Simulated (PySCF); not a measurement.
**Cl₂: a look at the electrons**

For Cl₂, the scripts below measure its response to a uniform field, localise its valence orbitals, pull one bond apart with RHF, UHF and CASSCF, compute its lowest excited states and analyse its density (charges, bond critical points, surface potential).

Program: PySCF 2.14.0. Level of theory: levels as typed in each script, gas phase, geometry from GFN2-xTB. These are calculated values, not measurements.

## Step 1: The system as given

SMILES `ClCl`, 2 atoms, charge 0, spin multiplicity 1.

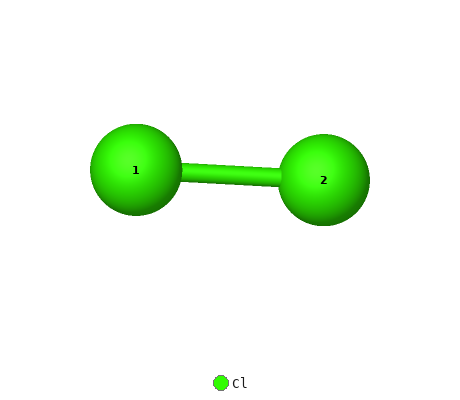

The geometry (chlorine green); atoms are numbered from 1 in the order of the file.

Geometry (Å):

```mol
Cl2
  3D, bonds by distance, orders not assigned

  2  1  0  0  0  0  0  0  0  0999 V2000
    1.0084    0.0000    0.0000 Cl  0  0
   -1.0084    0.0000    0.0000 Cl  0  0
  1  2  8  0
M  END
```

## Step 2: Response to an electric field (B3LYP/def2-svpd)

input.py reads:

```python
import numpy as np
from pyscf import gto, scf, dft
from pyscf.scf import atom_ks, atom_hf
from scipy.linalg import block_diag

def solve(mol, dm0=None, hcore=None):
    mf = (dft.UKS if mol.spin else dft.RKS)(mol, xc='b3lyp')
    mf.grids.level = 3
    mf = mf.density_fit(auxbasis='def2-universal-jkfit')
    mf.conv_tol, mf.max_cycle = 1e-8, 80
    if hcore is not None:
        mf.get_hcore = lambda *args: hcore
    mf.kernel(dm0)
    if not mf.converged:
        mf = mf.newton().run(mf.mo_coeff, mf.mo_occ, max_cycle=30)
    assert mf.converged, 'SCF not converged'
    return mf

mol = gto.M(atom='''
Cl     1.00843     0.00000     0.00000
Cl    -1.00843     0.00000     0.00000
''', basis='def2-svpd', charge=0, spin=0, verbose=4)
field = np.array([-0.0, -0.0, -0.002])  # atomic units
mol.set_common_orig(mol.atom_charges() @ mol.atom_coords() / mol.atom_charges().sum())
mf = solve(mol)
out = dict(dm0=mf.make_rdm1(), d0=mf.dip_moment(unit='AU'), e0=mf.e_tot)
for name, sign in (('p', 1), ('m', -1)):
    h = mf.get_hcore() + sign * np.einsum('x,xij->ij', field, mol.intor('int1e_r'))
    mi = solve(mol, mf.make_rdm1(), h)
    out.update({'dm' + name: mi.make_rdm1(), 'd' + name: mi.dip_moment(unit='AU'), 'e' + name: mi.e_tot})
# spherically averaged free atoms, for the promolecule
atm = atom_ks.get_atm_nrks(mol, xc='b3lyp')
pro = block_diag(*[(atm[a[0]][2] * atm[a[0]][3]) @ atm[a[0]][2].T for a in mol._atom])
np.savez('result.npz', pro=pro, **out)
```

Run with:

```sh
$ OMP_NUM_THREADS=1 python input.py
```

Output:

```text
[ENV] PYSCF_TMPDIR <dir>
[ENV] PYSCF_MAX_MEMORY 1650
[INPUT] verbose = 4
[INPUT] num. atoms = 2
[INPUT] num. electrons = 34
[INPUT] charge = 0
[INPUT] spin (= nelec alpha-beta = 2S) = 0
[INPUT] symmetry False subgroup None
[INPUT] Mole.unit = angstrom
[INPUT] Symbol           X                Y                Z      unit          X                Y                Z       unit  Magmom
[INPUT]  1 Cl     1.008430000000   0.000000000000   0.000000000000 AA    1.905656515795   0.000000000000   0.000000000000 Bohr   0.0
[INPUT]  2 Cl    -1.008430000000   0.000000000000   0.000000000000 AA   -1.905656515795   0.000000000000   0.000000000000 Bohr   0.0

nuclear repulsion = 75.8268863262101
number of shells = 22
number of NR pGTOs = 90
number of NR cGTOs = 54
basis = def2-svpd
ecp = {}

******** <class 'pyscf.df.df_jk.DFRKS'> ********
method = DFRKS
initial guess = minao
damping factor = 0
level_shift factor = 0
DIIS = <class 'pyscf.scf.diis.CDIIS'>
diis_start_cycle = 1
diis_space = 8
diis_damp = 0
SCF conv_tol = 1e-08
SCF conv_tol_grad = None
SCF max_cycles = 80
direct_scf = False
XC library pyscf.dft.libxc version 7.0.0
    S. Lehtola, C. Steigemann, M. J.T. Oliveira, and M. A.L. Marques.,  SoftwareX 7, 1–5 (2018)
XC functionals = b3lyp
    P. J. Stephens, F. J. Devlin, C. F. Chabalowski, and M. J. Frisch.,  J. Phys. Chem. 98, 11623 (1994)
radial grids:
    Treutler-Ahlrichs [JCP 102, 346 (1995); DOI:10.1063/1.469408] (M4) radial grids

becke partition: Becke, JCP 88, 2547 (1988); DOI:10.1063/1.454033
pruning grids: <function nwchem_prune at 0x70e3bf593600>
grids dens level: 3
symmetrized grids: False
atomic radii adjust function: <function treutler_atomic_radii_adjust at 0x70e3bf593ba0>
small_rho_cutoff = 0
Set gradient conv threshold to 0.0001
Initial guess from minao.
tot grids = 37760
******** <class 'pyscf.df.df.DF'> ********
auxbasis = def2-universal-jkfit
init E= -920.212546088647
  HOMO = -0.31563189890493  LUMO = -0.169346441024882  gap/eV = 3.98063
cycle= 1 E= -920.104549828992  delta_E= 0.108  |g|= 0.115  |ddm|= 1.55
  HOMO = -0.322510983720395  LUMO = -0.150349457605483  gap/eV = 4.68475
cycle= 2 E= -920.106117554464  delta_E= -0.00157  |g|= 0.0852  |ddm|= 0.168
  HOMO = -0.315545537522485  LUMO = -0.141288788480046  gap/eV = 4.74177
cycle= 3 E= -920.108051719053  delta_E= -0.00193  |g|= 0.0147  |ddm|= 0.0928
  HOMO = -0.31809062064836  LUMO = -0.143078168599651  gap/eV = 4.76233
cycle= 4 E= -920.108112984353  delta_E= -6.13e-05  |g|= 0.00143  |ddm|= 0.0154
  HOMO = -0.317747649820906  LUMO = -0.142713405169934  gap/eV = 4.76292
cycle= 5 E= -920.108113472488  delta_E= -4.88e-07  |g|= 0.000116  |ddm|= 0.00215
  HOMO = -0.317757517957043  LUMO = -0.142720340655365  gap/eV = 4.76300
cycle= 6 E= -920.108113476431  delta_E= -3.94e-09  |g|= 4.68e-06  |ddm|= 0.000156
  HOMO = -0.317759549548325  LUMO = -0.142722381852685  gap/eV = 4.76300
Extra cycle  E= -920.108113476431  delta_E= 2.27e-13  |g|= 4.54e-06  |ddm|= 9.47e-06
converged SCF energy = -920.108113476431
Dipole moment(X, Y, Z, A.U.): -0.00000, -0.00000, -0.00000

******** <class 'pyscf.df.df_jk.DFRKS'> ********
method = DFRKS
initial guess = minao
damping factor = 0
level_shift factor = 0
DIIS = <class 'pyscf.scf.diis.CDIIS'>
diis_start_cycle = 1
diis_space = 8
diis_damp = 0
SCF conv_tol = 1e-08
SCF conv_tol_grad = None
SCF max_cycles = 80
direct_scf = False
XC library pyscf.dft.libxc version 7.0.0
    S. Lehtola, C. Steigemann, M. J.T. Oliveira, and M. A.L. Marques.,  SoftwareX 7, 1–5 (2018)
XC functionals = b3lyp
    P. J. Stephens, F. J. Devlin, C. F. Chabalowski, and M. J. Frisch.,  J. Phys. Chem. 98, 11623 (1994)
radial grids:
    Treutler-Ahlrichs [JCP 102, 346 (1995); DOI:10.1063/1.469408] (M4) radial grids

becke partition: Becke, JCP 88, 2547 (1988); DOI:10.1063/1.454033
pruning grids: <function nwchem_prune at 0x70e3bf593600>
grids dens level: 3
symmetrized grids: False
atomic radii adjust function: <function treutler_atomic_radii_adjust at 0x70e3bf593ba0>
small_rho_cutoff = 0
Overwritten attributes  get_hcore  of <class 'pyscf.df.df_jk.DFRKS'>
Set gradient conv threshold to 0.0001
tot grids = 37760
******** <class 'pyscf.df.df.DF'> ********
auxbasis = def2-universal-jkfit
init E= -920.108113476431
  HOMO = -0.317760658660174  LUMO = -0.142729828364136  gap/eV = 4.76283
cycle= 1 E= -920.108145611431  delta_E= -3.21e-05  |g|= 0.00746  |ddm|= 0.0237
  HOMO = -0.317788225447919  LUMO = -0.142753275635947  gap/eV = 4.76294
cycle= 2 E= -920.108150670226  delta_E= -5.06e-06  |g|= 0.00653  |ddm|= 0.0133
  HOMO = -0.317773475752506  LUMO = -0.142738809331614  gap/eV = 4.76294
cycle= 3 E= -920.108163557842  delta_E= -1.29e-05  |g|= 9.01e-05  |ddm|= 0.00542
  HOMO = -0.31777630644655  LUMO = -0.142741739212007  gap/eV = 4.76293
cycle= 4 E= -920.108163560961  delta_E= -3.12e-09  |g|= 1.42e-05  |ddm|= 0.000116
  HOMO = -0.317773706901296  LUMO = -0.142738947977154  gap/eV = 4.76294
Extra cycle  E= -920.108163561027  delta_E= -6.68e-11  |g|= 1.17e-05  |ddm|= 3.63e-05
converged SCF energy = -920.108163561027
Dipole moment(X, Y, Z, A.U.):  0.00000,  0.00000, -0.05009

******** <class 'pyscf.df.df_jk.DFRKS'> ********
method = DFRKS
initial guess = minao
damping factor = 0
level_shift factor = 0
DIIS = <class 'pyscf.scf.diis.CDIIS'>
diis_start_cycle = 1
diis_space = 8
diis_damp = 0
SCF conv_tol = 1e-08
SCF conv_tol_grad = None
SCF max_cycles = 80
direct_scf = False
XC library pyscf.dft.libxc version 7.0.0
    S. Lehtola, C. Steigemann, M. J.T. Oliveira, and M. A.L. Marques.,  SoftwareX 7, 1–5 (2018)
XC functionals = b3lyp
    P. J. Stephens, F. J. Devlin, C. F. Chabalowski, and M. J. Frisch.,  J. Phys. Chem. 98, 11623 (1994)
radial grids:
    Treutler-Ahlrichs [JCP 102, 346 (1995); DOI:10.1063/1.469408] (M4) radial grids

becke partition: Becke, JCP 88, 2547 (1988); DOI:10.1063/1.454033
pruning grids: <function nwchem_prune at 0x70e3bf593600>
grids dens level: 3
symmetrized grids: False
atomic radii adjust function: <function treutler_atomic_radii_adjust at 0x70e3bf593ba0>
small_rho_cutoff = 0
Set gradient conv threshold to 0.0001
tot grids = 37760
******** <class 'pyscf.df.df.DF'> ********
auxbasis = def2-universal-jkfit
init E= -920.108113476431
  HOMO = -0.317760658660174  LUMO = -0.142729828364138  gap/eV = 4.76283
cycle= 1 E= -920.10814561143  delta_E= -3.21e-05  |g|= 0.00746  |ddm|= 0.0237
  HOMO = -0.317788225447918  LUMO = -0.142753275635947  gap/eV = 4.76294
cycle= 2 E= -920.108150670225  delta_E= -5.06e-06  |g|= 0.00653  |ddm|= 0.0133
  HOMO = -0.317773475752506  LUMO = -0.142738809331613  gap/eV = 4.76294
cycle= 3 E= -920.108163557843  delta_E= -1.29e-05  |g|= 9.01e-05  |ddm|= 0.00542
  HOMO = -0.317776306446549  LUMO = -0.142741739212004  gap/eV = 4.76293
cycle= 4 E= -920.108163560961  delta_E= -3.12e-09  |g|= 1.42e-05  |ddm|= 0.000116
  HOMO = -0.31777370690129  LUMO = -0.142738947977149  gap/eV = 4.76294
Extra cycle  E= -920.108163561026  delta_E= -6.55e-11  |g|= 1.17e-05  |ddm|= 3.63e-05
converged SCF energy = -920.108163561026
Dipole moment(X, Y, Z, A.U.):  0.00000,  0.00000,  0.05009
Spherically averaged atomic KS for {'Cl'}

******** <class 'pyscf.scf.atom_ks.AtomSphAverageRKS'> ********
method = AtomSphAverageRKS
initial guess = vsap
damping factor = 0
level_shift factor = 0
diis_start_cycle = 1
diis_space = 12
SCF conv_tol = 1e-09
SCF conv_tol_grad = None
SCF max_cycles = 50
direct_scf = True
direct_scf_tol = 1e-13
XC library pyscf.dft.libxc version 7.0.0
    S. Lehtola, C. Steigemann, M. J.T. Oliveira, and M. A.L. Marques.,  SoftwareX 7, 1–5 (2018)
XC functionals = b3lyp
    P. J. Stephens, F. J. Devlin, C. F. Chabalowski, and M. J. Frisch.,  J. Phys. Chem. 98, 11623 (1994)
radial grids:
    Treutler-Ahlrichs [JCP 102, 346 (1995); DOI:10.1063/1.469408] (M4) radial grids

becke partition: Becke, JCP 88, 2547 (1988); DOI:10.1063/1.454033
pruning grids: <function nwchem_prune at 0x70e3bf593600>
grids dens level: 3
symmetrized grids: False
atomic radii adjust function: <function treutler_atomic_radii_adjust at 0x70e3bf593ba0>
User specified grid scheme (100, 434)
small_rho_cutoff = 0
Set gradient conv threshold to 3.16228e-05
tot grids = 23744
init E= -384.140650010507
cycle= 1 E= -384.142551663177  delta_E= -0.0019  |g|=    0  |ddm|= 0.189
cycle= 2 E= -384.142941783298  delta_E= -0.00039  |g|=    0  |ddm|= 0.123
cycle= 3 E= -384.143358996612  delta_E= -0.000417  |g|=    0  |ddm|= 0.0606
cycle= 4 E= -384.143366662398  delta_E= -7.67e-06  |g|=    0  |ddm|= 0.0169
cycle= 5 E= -384.143374817978  delta_E= -8.16e-06  |g|=    0  |ddm|= 0.00848
cycle= 6 E= -384.143374964212  delta_E= -1.46e-07  |g|=    0  |ddm|= 0.00234
cycle= 7 E= -384.143375119444  delta_E= -1.55e-07  |g|=    0  |ddm|= 0.00117
cycle= 8 E= -384.143375122231  delta_E= -2.79e-09  |g|=    0  |ddm|= 0.000323
cycle= 9 E= -384.143375125188  delta_E= -2.96e-09  |g|=    0  |ddm|= 0.000162
cycle= 10 E= -384.143375125272  delta_E= -8.48e-11  |g|=    0  |ddm|= 1.32e-05
Extra cycle  E= -384.143375125286  delta_E= -1.33e-11  |g|=    0  |ddm|= 2.19e-05
Atomic HF for atom  Cl  converged. SCF energy = -384.143375125286
```

It took 1.9 s on 1 thread of AMD EPYC 9R45 (Zen 5), shared host; peak memory 0.2 GiB.

The free atoms at the end serve only for the promolecule density; their printed energies are not used.

## Step 3: Post-processing

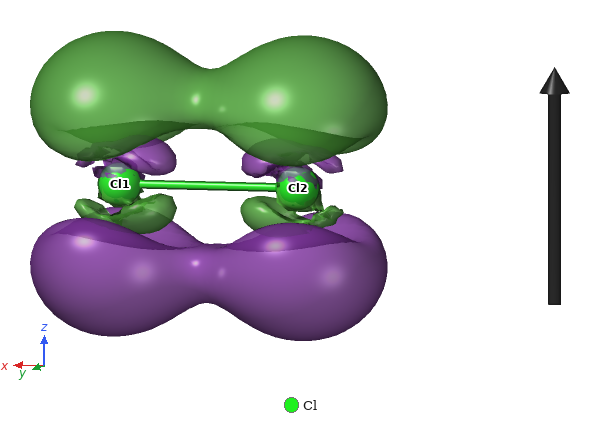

Change of the electron density in a uniform field of 0.10 V/Å along +z (arrow), surfaces at ±0.0006 e/Å³ (purple: gain, green: loss).

**How large is the response?**

The induced dipole is 0.13 D (along the field); α along this axis, from the fields in both directions, is 25 bohr³ (3.7 Å³).

## Step 4: Localised orbitals (PBE/aug-cc-pvdz)

input.py reads:

```python
import numpy as np
from pyscf import gto, scf, dft, lo
from pyscf.data.elements import chemcore

def solve(mol, dm0=None, hcore=None):
    mf = (dft.UKS if mol.spin else dft.RKS)(mol, xc='pbe')
    mf.grids.level = 3
    mf = mf.density_fit(auxbasis='def2-universal-jkfit')
    mf.conv_tol, mf.max_cycle = 1e-8, 80
    if hcore is not None:
        mf.get_hcore = lambda *args: hcore
    mf.kernel(dm0)
    if not mf.converged:
        mf = mf.newton().run(mf.mo_coeff, mf.mo_occ, max_cycle=30)
    assert mf.converged, 'SCF not converged'
    return mf

mol = gto.M(atom='''
Cl     1.00843     0.00000     0.00000
Cl    -1.00843     0.00000     0.00000
''', basis='aug-cc-pvdz', charge=0, spin=0, verbose=4)
mf = solve(mol)
occ_all = mf.mo_coeff[:, mf.mo_occ > 0]
occ = occ_all[:, chemcore(mol):]
loc = lo.ibo.ibo(mol, occ, iaos=lo.iao.iao(mol, occ_all))
fock, s = mf.get_fock(), mf.get_ovlp()
ortho = lo.orth_ao(mol, 'meta_lowdin')
ortho = lo.vec_lowdin(lo.iao.iao(mol, occ_all), s)
labels = lo.iao.reference_mol(mol).ao_labels(fmt=None)
vir = lo.vvo.livvo(mol, occ_all, mf.mo_coeff[:, mf.mo_occ == 0])
both = np.hstack([loc, vir])
p = (ortho.T @ s @ both) ** 2
pop = np.array([p[[l[0] == a for l in labels]].sum(0) for a in range(mol.natm)])
spd = np.array([[p[[l[0] == a and l[2][-1] == k for l in labels]].sum(0) for k in 'spd'] for a in range(mol.natm)])
eps = np.einsum('pi,pq,qi->i', both, fock, both)
for i in np.argsort(eps):
    top = np.argsort(-pop[:, i])[:3]
    print('%3d %s %9.4f Eh ' % (i + 1, 'occ' if i < loc.shape[1] else 'vir', eps[i]), '  '.join('%s%d %.3f' % (mol.atom_symbol(a), a + 1, pop[a, i]) for a in top))
np.savez('result.npz', c=both, nocc=loc.shape[1], pop=pop, spd=spd, eps=eps, e=mf.e_tot)
```

Run with:

```sh
$ OMP_NUM_THREADS=1 python input.py
```

Output:

```text
[ENV] PYSCF_TMPDIR <dir>
[ENV] PYSCF_MAX_MEMORY 1650
[INPUT] verbose = 4
[INPUT] num. atoms = 2
[INPUT] num. electrons = 34
[INPUT] charge = 0
[INPUT] spin (= nelec alpha-beta = 2S) = 0
[INPUT] symmetry False subgroup None
[INPUT] Mole.unit = angstrom
[INPUT] Symbol           X                Y                Z      unit          X                Y                Z       unit  Magmom
[INPUT]  1 Cl     1.008430000000   0.000000000000   0.000000000000 AA    1.905656515795   0.000000000000   0.000000000000 Bohr   0.0
[INPUT]  2 Cl    -1.008430000000   0.000000000000   0.000000000000 AA   -1.905656515795   0.000000000000   0.000000000000 Bohr   0.0

nuclear repulsion = 75.8268863262101
number of shells = 16
number of NR pGTOs = 100
number of NR cGTOs = 54
basis = aug-cc-pvdz
ecp = {}

******** <class 'pyscf.df.df_jk.DFRKS'> ********
method = DFRKS
initial guess = minao
damping factor = 0
level_shift factor = 0
DIIS = <class 'pyscf.scf.diis.CDIIS'>
diis_start_cycle = 1
diis_space = 8
diis_damp = 0
SCF conv_tol = 1e-08
SCF conv_tol_grad = None
SCF max_cycles = 80
direct_scf = False
XC library pyscf.dft.libxc version 7.0.0
    S. Lehtola, C. Steigemann, M. J.T. Oliveira, and M. A.L. Marques.,  SoftwareX 7, 1–5 (2018)
XC functionals = pbe
    J. P. Perdew, K. Burke, and M. Ernzerhof.,  Phys. Rev. Lett. 77, 3865 (1996)
    J. P. Perdew, K. Burke, and M. Ernzerhof.,  Phys. Rev. Lett. 78, 1396 (1997)
    J. P. Perdew, K. Burke, and M. Ernzerhof.,  Phys. Rev. Lett. 77, 3865 (1996)
    J. P. Perdew, K. Burke, and M. Ernzerhof.,  Phys. Rev. Lett. 78, 1396 (1997)
radial grids:
    Treutler-Ahlrichs [JCP 102, 346 (1995); DOI:10.1063/1.469408] (M4) radial grids

becke partition: Becke, JCP 88, 2547 (1988); DOI:10.1063/1.454033
pruning grids: <function nwchem_prune at 0x70af1e99b600>
grids dens level: 3
symmetrized grids: False
atomic radii adjust function: <function treutler_atomic_radii_adjust at 0x70af1e99bba0>
small_rho_cutoff = 0
Set gradient conv threshold to 0.0001
[... 1 set-up line as earlier in the session ...]
tot grids = 37760
init E= -920.146050612298
  HOMO = -0.292357952686695  LUMO = -0.164083895793917  gap/eV = 3.49051
cycle= 1 E= -919.998289774441  delta_E= 0.148  |g|= 0.0947  |ddm|= 1.31
  HOMO = -0.265216018981721  LUMO = -0.164270733870059  gap/eV = 2.74686
cycle= 2 E= -920.000382483241  delta_E= -0.00209  |g|= 0.0478  |ddm|= 0.127
  HOMO = -0.271033395167497  LUMO = -0.167299529874146  gap/eV = 2.82274
cycle= 3 E= -920.00090193698  delta_E= -0.000519  |g|= 0.0208  |ddm|= 0.0536
  HOMO = -0.27237253758062  LUMO = -0.168208087091295  gap/eV = 2.83446
cycle= 4 E= -920.001022307946  delta_E= -0.00012  |g|= 0.00479  |ddm|= 0.0168
  HOMO = -0.271478834531994  LUMO = -0.167247947098246  gap/eV = 2.83627
cycle= 5 E= -920.001028818963  delta_E= -6.51e-06  |g|= 8.57e-05  |ddm|= 0.00485
  HOMO = -0.271500318436449  LUMO = -0.167275434901913  gap/eV = 2.83610
cycle= 6 E= -920.001028821288  delta_E= -2.33e-09  |g|= 4.38e-06  |ddm|= 0.000107
  HOMO = -0.271498268562843  LUMO = -0.167273287360898  gap/eV = 2.83611
Extra cycle  E= -920.001028821292  delta_E= -4.09e-12  |g|= 3.75e-06  |ddm|= 1.01e-05
converged SCF energy = -920.001028821292
 Iterative localization: IB/P4/2x2, 5 iter; Final gradient 6.21e-17
 Iterative localization: IB/P4/2x2, 1 iter; Final gradient 0.00e+00
  2 occ   -0.7225 Eh  Cl2 1.000  Cl1 0.000
  1 occ   -0.7225 Eh  Cl1 1.000  Cl2 0.000
  3 occ   -0.5698 Eh  Cl1 0.500  Cl2 0.500
  7 occ   -0.3183 Eh  Cl2 1.000  Cl1 0.000
  6 occ   -0.3183 Eh  Cl2 1.000  Cl1 0.000
  5 occ   -0.3183 Eh  Cl1 1.000  Cl2 0.000
  4 occ   -0.3183 Eh  Cl1 1.000  Cl2 0.000
  8 vir   -0.1535 Eh  Cl2 0.500  Cl1 0.500
```

Wall time 1.2 s (1 thread of AMD EPYC 9R45 (Zen 5), shared host); peak memory 0.2 GiB.

## Step 5: Analysis of result.npz

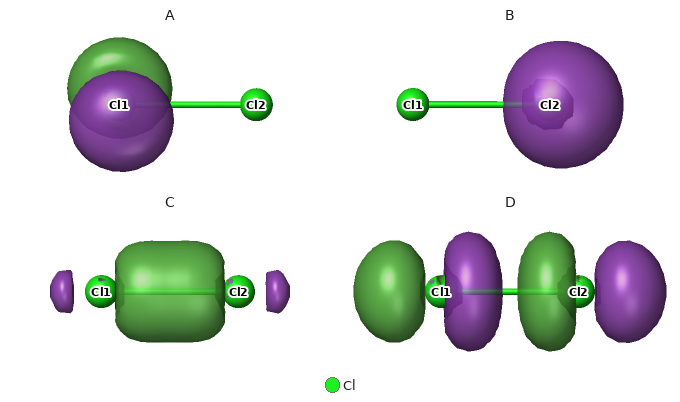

Intrinsic bond orbitals (IBO), occupied and valence-virtual; each surface holds about 70 % of the orbital's density. Energies are diagonal elements of the Fock matrix.

**Identify each orbital.**

By panel:
- A: lone pair on Cl1 (p-type) (Cl1 100 %; −8.7 eV)
- B: lone pair on Cl2 (s-type) (Cl2 100 %; −19.7 eV)
- C: σ bond Cl1–Cl2 (Cl1 50 %, Cl2 50 %; −15.5 eV)
- D: σ* orbital Cl2–Cl1 (Cl2 50 %, Cl1 50 %; −4.2 eV)

Intrinsic bond orbitals (IBO), occupied:

- lone pair on Cl2 (s-type) (Cl2 100 %; −19.7 eV)
- lone pair on Cl1 (s-type) (Cl1 100 %; −19.7 eV)
- σ bond Cl1–Cl2 (Cl1 50 %, Cl2 50 %; −15.5 eV)
- lone pair on Cl2 (p-type) (Cl2 100 %; −8.7 eV)
- lone pair on Cl2 (p-type) (Cl2 100 %; −8.7 eV)
- lone pair on Cl1 (p-type) (Cl1 100 %; −8.7 eV)
- lone pair on Cl1 (p-type) (Cl1 100 %; −8.7 eV)

[end of part 1 of 4]
